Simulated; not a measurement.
# Relaxation around an O vacancy in Li₂Si₂O₅

An O vacancy in Li₂Si₂O₅, a crystal with space group Ccc2: charge state +1, in a supercell of 35 atoms whose total spin moment was set to 1 μB. The atoms were relaxed with PBEsol.

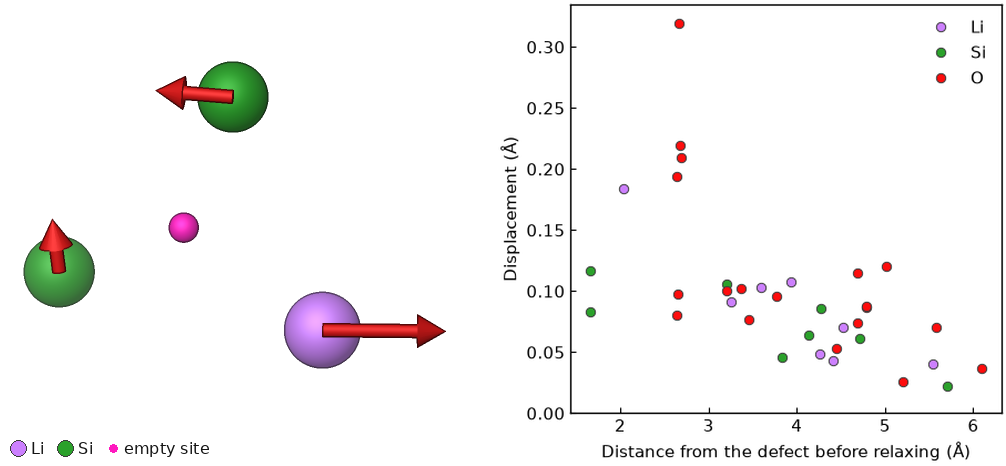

Left: the surroundings of the defect before relaxing, with arrows 8 times as long as the displacements. Right: how far each atom moves.

The nearest neighbours of the empty site are two Si. Their distance from it shrinks from 1.66 to 1.64 Å on average. Most of their motion is sideways. The largest displacement is 0.32 Å; beyond 2.9 Å, half the shortest distance between a defect and its periodic image, no atom moves by more than 0.12 Å.

Run time: 30 s on 4 threads of Intel Xeon Platinum 8259CL at 2.50GHz (Skylake/Cascade Lake), shared host (relaxation of atoms, PBEsol, spin-polarised, Li8Si8O19, 35 atoms, charge +1, k-mesh 1×1×1, cutoff 420 eV).
